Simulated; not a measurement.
# BaTiO3 (Pm-3m): G0W0 against the exchange fraction of its start

How do the start's gap and the G0W0 gap of BaTiO3 (Pm-3m) follow the exact-exchange fraction?

Main program and level: unnamed code; G0W0 on a series of starts, plane waves, PAW.

**The experiments to reproduce.**

- Gap 3.2 eV: optical gap from first-derivative diffuse reflectance spectrum; UV-vis diffuse reflectance; powder (“Influence of Rapid Heat Treatment on the Photocatalytic Activity and Stability of Barium Titanates Against a Broad Range of Pollutants”, 2024, pmc:11596716).

- Gap 3.28 eV: optical gap from first-derivative diffuse reflectance spectrum; UV-vis diffuse reflectance; powder (commercial cubic reference powder, crystallite size 31.8 nm) (“Influence of Rapid Heat Treatment on the Photocatalytic Activity and Stability of Barium Titanates Against a Broad Range of Pollutants”, 2024, pmc:11596716).

Most raw output is cut from this account.

**1. The structure**

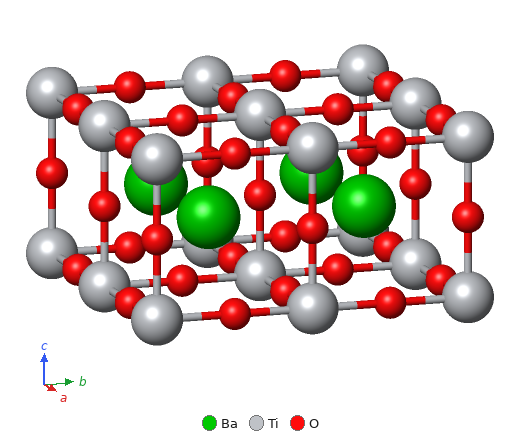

The cell as given, slightly off an axis (barium green, titanium light grey, oxygen red). 2×2×1 cells are drawn. Some periodic images of atoms are drawn too.

Structure file:

```cif
data_structure
_symmetry_space_group_name_H-M 'P 1'
_symmetry_Int_Tables_number 1
_cell_length_a 4.0060
_cell_length_b 4.0060
_cell_length_c 4.0060
_cell_angle_alpha 90.000
_cell_angle_beta 90.000
_cell_angle_gamma 90.000
_cell_volume 64.29
loop_
_atom_site_label
_atom_site_type_symbol
_atom_site_fract_x
_atom_site_fract_y
_atom_site_fract_z
_atom_site_occupancy
Ba1 Ba 0.50000 0.50000 0.50000 1
Ti2 Ti 0.00000 0.00000 0.00000 1
O3 O 0.50000 0.00000 0.00000 1
O4 O 0.00000 0.50000 0.00000 1
O5 O 0.00000 0.00000 0.50000 1
```

The cell and positions come from the Crystallography Open Database and are kept as given unless a step says otherwise. Spin-orbit coupling is left out unless a step names it.

**2. Start PBE**

Now the one-shot GW correction: screening in the RPA, then the self-energy of the levels asked for. This step takes PAW set soft_1 files.

This step: G0W0 on PBE, plane waves, PAW; PAW set soft_1.

Input file input.yaml:

```yaml
crystal:
  lattice:
    - [4.006, 0.0, 0.0]
    - [0.0, 4.006, 0.0]
    - [0.0, 0.0, 4.006]
  atoms:
    - { symbol: Ba, position: [0.5, 0.5, 0.5] }
    - { symbol: Ti, position: [0.0, 0.0, 0.0] }
    - { symbol: O, position: [0.5, 0.0, 0.0] }
    - { symbol: O, position: [0.0, 0.5, 0.0] }
    - { symbol: O, position: [0.0, 0.0, 0.5] }
kpoints:
  mp_grid: { grid: [4, 4, 4] }
hamiltonian:
  xc: pbe
  pseudopotentials: { kind: paw, paw: { folder: soft_1 } }
scf:
  occupations: { method: fixed }
gw:
  n_empty_bands: 268
  ecut_chi: 150.0
  qp_bands: [v2, c2]
  qp_kpoints: band_edges
  screening: { model: contour_deformation }
```

Launch:

```
$ dft run input.yaml --threads 3 --pin off --max-ram 92160MiB --backend cuda --events-out ev --progress --plain --runs-dir out --devices 1 --max-vram 13GiB
```

It took 8.5 s on 1 × NVIDIA H100 80GB HBM3 (shared by 6 runs) with 3 threads of AMD EPYC 7R13 (Zen 3), shared host; peak memory 1.2 GiB.

Numbers from this step:

```
bands summed                                 : 288
RPA ε∞ on this mesh (eigenvalues)            : 7.004, 7.004, 7.004
plane waves in the screening matrix          : 257
q-points in the mesh                         : 64
G0W0 gap on the mesh                         : 3.155 eV
k of the valence top                         : -0.5, -0.5, -0.5
k of the conduction bottom                   : 0, 0, 0
starting gap on the mesh                     : 1.791 eV
Z at the valence top                         : 0.7054
Z at the conduction bottom                   : 0.7253
least direct G0W0 gap on the computed points : 3.268 eV
```

The gap on the mesh goes from 1.79 eV to 3.16 eV, a correction of +1.36 eV. Between the two edge states, bare exchange in place of the xc potential would open the gap by 12.73 eV, and correlation takes back 11.37 eV.

**3. Start PBE with 10 % screened exact exchange**

The share of exact exchange in the start is moved, to follow start and result together. These starts are built on PBE, whatever the semilocal base run was.

This step: G0W0 on PBE, screened, (fraction 0.1, omega 0.2078 1/A), plane waves, PAW; PAW set soft_1.

input.yaml, as its differences from that of step 2:

```diff
@@ -14,3 +14,6 @@
 hamiltonian:
-  xc: pbe
+  xc:
+    exchange: pbe
+    correlation: pbe
+    exx: { coeff: 0.1, omega: 0.2078 }
   pseudopotentials: { kind: paw, paw: { folder: soft_1 } }
```

The job ended after 20 s (1 × NVIDIA H100 80GB HBM3 (shared by 6 runs) with 3 threads; peak memory 1.4 GiB).

Numbers from this step:

| Item | Value |
| --- | --- |
| bands summed | 288 |
| RPA ε∞ on this mesh (eigenvalues) | 5.944, 5.944, 5.944 |
| plane waves in the screening matrix | 257 |
| q-points in the mesh | 64 |
| G0W0 gap on the mesh | 3.264 eV |
| k of the valence top | -0.5, -0.5, -0.5 |
| k of the conduction bottom | 0, 0, 0 |
| starting gap on the mesh | 2.317 eV |
| Z at the valence top | 0.7262 |
| Z at the conduction bottom | 0.7442 |
| least direct G0W0 gap on the computed points | 3.382 eV |

Against the run with 4×4×4 mesh, 268 empty bands, screening to 150 eV, PAW set soft_1 files on PBE, the gap moves by +0.11 eV, while the start moved by +0.53 eV.

**4. Start PBE with 15 % screened exact exchange**

This step: G0W0 on PBE, screened, (fraction 0.15, omega 0.2078 1/A), plane waves, PAW; PAW set soft_1.

input.yaml, as its differences from that of step 3:

```diff
@@ -17,3 +17,3 @@
     correlation: pbe
-    exx: { coeff: 0.1, omega: 0.2078 }
+    exx: { coeff: 0.15, omega: 0.2078 }
   pseudopotentials: { kind: paw, paw: { folder: soft_1 } }
```

Elapsed: 30 s, on 1 × NVIDIA H100 80GB HBM3 (shared by 6 runs) with 3 threads; peak memory 1.4 GiB; 36 s of CPU time.

This step gave:

| Quantity | Value |
| --- | --- |
| bands summed | 288 |
| RPA ε∞ on this mesh (eigenvalues) | 5.535, 5.535, 5.535 |
| plane waves in the screening matrix | 257 |
| G0W0 gap on the mesh | 3.315 eV |
| k of the valence top | -0.5, -0.5, -0.5 |
| k of the conduction bottom | 0, 0, 0 |
| starting gap on the mesh | 2.596 eV |
| least direct G0W0 gap on the computed points | 3.435 eV |

Against the run with 4×4×4 mesh, 268 empty bands, screening to 150 eV, PAW set soft_1 files on PBE with 10 % screened exact exchange, the gap moves by +0.05 eV, while the start moved by +0.28 eV.

**5. Start PBE with 20 % screened exact exchange**

This step: G0W0 on PBE, screened, (fraction 0.2, omega 0.2078 1/A), plane waves, PAW; PAW set soft_1.

input.yaml, as its differences from that of step 4:

```diff
@@ -17,3 +17,3 @@
     correlation: pbe
-    exx: { coeff: 0.15, omega: 0.2078 }
+    exx: { coeff: 0.2, omega: 0.2078 }
   pseudopotentials: { kind: paw, paw: { folder: soft_1 } }
```

The job ended after 22 s (1 × NVIDIA H100 80GB HBM3 (shared by 6 runs) with 3 threads; peak memory 1.4 GiB).

Numbers from this step:

| Property | Result |
| --- | --- |
| bands summed | 288 |
| RPA ε∞ on this mesh (eigenvalues) | 5.183, 5.183, 5.183 |
| plane waves in the screening matrix | 257 |
| G0W0 gap on the mesh | 3.365 eV |
| k of the valence top | -0.5, -0.5, -0.5 |
| k of the conduction bottom | 0, 0, 0 |
| starting gap on the mesh | 2.886 eV |
| least direct G0W0 gap on the computed points | 3.487 eV |

Against the run with 4×4×4 mesh, 268 empty bands, screening to 150 eV, PAW set soft_1 files on PBE with 15 % screened exact exchange, the gap moves by +0.05 eV, while the start moved by +0.29 eV.

**6. Start PBE with 40 % screened exact exchange**

This step: G0W0 on PBE, screened, (fraction 0.4, omega 0.2078 1/A), plane waves, PAW; PAW set soft_1.

input.yaml, as its differences from that of step 5:

```diff
@@ -17,3 +17,3 @@
     correlation: pbe
-    exx: { coeff: 0.2, omega: 0.2078 }
+    exx: { coeff: 0.4, omega: 0.2078 }
   pseudopotentials: { kind: paw, paw: { folder: soft_1 } }
```

The job ended after 24 s (1 × NVIDIA H100 80GB HBM3 (shared by 6 runs) with 3 threads; peak memory 1.4 GiB).

This step gave:

| Item | Value |
| --- | --- |
| bands summed | 288 |
| RPA ε∞ on this mesh (eigenvalues) | 4.157, 4.157, 4.157 |
| plane waves in the screening matrix | 257 |
| G0W0 gap on the mesh | 3.559 eV |
| k of the valence top | -0.5, -0.5, -0.5 |
| k of the conduction bottom | 0, 0, 0 |
| starting gap on the mesh | 4.145 eV |
| least direct G0W0 gap on the computed points | 3.692 eV |

Against the run with 4×4×4 mesh, 268 empty bands, screening to 150 eV, PAW set soft_1 files on PBE with 20 % screened exact exchange, the gap moves by +0.19 eV, while the start moved by +1.26 eV.

**7. Start PBE with 60 % screened exact exchange**

This step: G0W0 on PBE, screened, (fraction 0.6, omega 0.2078 1/A), plane waves, PAW; PAW set soft_1.

input.yaml, as its differences from that of step 6:

```diff
@@ -17,3 +17,3 @@
     correlation: pbe
-    exx: { coeff: 0.4, omega: 0.2078 }
+    exx: { coeff: 0.6, omega: 0.2078 }
   pseudopotentials: { kind: paw, paw: { folder: soft_1 } }
```

Elapsed: 23 s, on 1 × NVIDIA H100 80GB HBM3 (shared by 6 runs) with 3 threads; peak memory 1.5 GiB; 31 s of CPU time.

This step gave:

| Quantity | Value |
| --- | --- |
| bands summed | 288 |
| RPA ε∞ on this mesh (eigenvalues) | 3.500, 3.500, 3.500 |
| plane waves in the screening matrix | 257 |
| G0W0 gap on the mesh | 3.764 eV |
| k of the valence top | -0.5, -0.5, -0.5 |
| k of the conduction bottom | 0, 0, 0 |
| starting gap on the mesh | 5.553 eV |
| least direct G0W0 gap on the computed points | 3.910 eV |

Against the run with 4×4×4 mesh, 268 empty bands, screening to 150 eV, PAW set soft_1 files on PBE with 40 % screened exact exchange, the gap moves by +0.21 eV, while the start moved by +1.41 eV.

**8. The series**

All with 4×4×4 mesh, 268 empty bands, screening to 150 eV, PAW set soft_1 files. The hybrids mix exact exchange into PBE, at short range alone; the row at zero is PBE. Times are wall times on 1 × NVIDIA H100 80GB HBM3 (shared by 6 runs) with 3 threads of AMD EPYC 7R13 (Zen 3), shared host, good to a factor of about two.

```
exact-exchange fraction  starting gap (eV)  G0W0 gap (eV)  shift (eV)  mean RPA ε∞   time
                      0               1.79           3.16       +1.36         7.00  8.5 s
                    0.1               2.32           3.26       +0.95         5.94   20 s
                   0.15               2.60           3.32       +0.72         5.53   30 s
                    0.2               2.89           3.36       +0.48         5.18   22 s
                    0.4               4.14           3.56       −0.59         4.16   24 s
                    0.6               5.55           3.76       −1.79         3.50   23 s
```

How the two edges are built up, in eV (the quasiparticle level is the starting level plus Σx plus Σc less Vxc):

```
                                  run               edge  start      Σx     Σc     Vxc     Z     QP
                                  PBE        valence top  10.24  -25.85   4.77  -20.77  0.71   9.93
                                  PBE  conduction bottom  12.03  -12.63  -6.60  -20.28  0.73  13.08
PBE with 60 % screened exact exchange        valence top   7.63  -26.03   3.79  -23.64  0.80   9.03
PBE with 60 % screened exact exchange  conduction bottom  13.18  -11.15  -5.48  -16.24  0.82  12.79
```

For a hybrid start, Vxc holds its share of exact exchange.

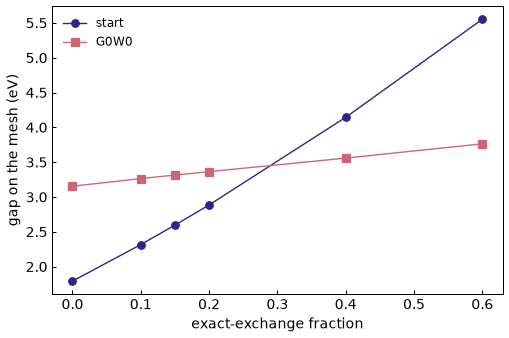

Starting and G0W0 gaps against the exact-exchange fraction.

**9. Summary of results**

| Item | Value |
| --- | --- |
| PBE | start 1.79 eV, G0W0 3.16 eV |
| PBE with 10 % screened exact exchange | start 2.32 eV, G0W0 3.26 eV |
| PBE with 15 % screened exact exchange | start 2.60 eV, G0W0 3.32 eV |
| PBE with 20 % screened exact exchange | start 2.89 eV, G0W0 3.36 eV |
| PBE with 40 % screened exact exchange | start 4.14 eV, G0W0 3.56 eV |
| PBE with 60 % screened exact exchange | start 5.55 eV, G0W0 3.76 eV |
| known limits | not at the basis limit; no spin-orbit coupling; coarse k mesh |

From 0 to 0.6 the starting gap changes by +3.76 eV and the G0W0 gap by +0.61 eV, while the mean ε∞ goes from 7.00 to 3.50. The correction changes sign near 0.29, where start and G0W0 agree at about 3.45 eV. Against experiment, by G0W0@PBE: the gap of 3.16 eV lies −0.04 eV from the measured 3.2 eV (optical, 2024); the gap of 3.16 eV lies −0.12 eV from the measured 3.28 eV (optical, 2024). An exciton line or allowed optical edge lies below the quasiparticle gap by the binding energy; a forbidden edge can push the onset above it. The fundamental gap at the top of the series is 3.76 eV. These are gaps on a coarse mesh. The calculation has static nuclei and no excitons; a measured gap holds zero-point and thermal motion, which mostly lowers it. Bands and cutoff are finite, so the gap is not at the basis limit. The miss can reach some tenths of an eV and take either sign; the mesh is an error of its own. The 4×4×4 mesh is coarse for this cell (its supercell is 16 Å along the shortest edge). The RPA ε∞ on it, from the PBE start, is 7.00; such meshes misread the long-range screening, most where the gap is narrow. This is the ideal cubic cell; many perovskites, halides above all, are cubic only on average, and local tilts or off-centring can widen the gap. The many-body steps are scalar-relativistic: spin-orbit coupling is not in them.

[Paths, hosts, dates, memory and timing lines, banners, echoed tables and standing remarks are left out of the program output.]

[Logs are printed without paths, hosts, clocks, repeated set-up lines and the standing remarks that a program may print on its own settings, such as how far it seeks lower states.]

[Runs of the session that timed out or met a known fault of the program may be left out.]

[Cells called generated may have been cut or substituted from an entry of the Crystallography Open Database or the Materials Project.]

[Hosts, paths, dates, database ids (printed as entryN), source tags and the programs' standing remarks are cut or masked in the printed files.]
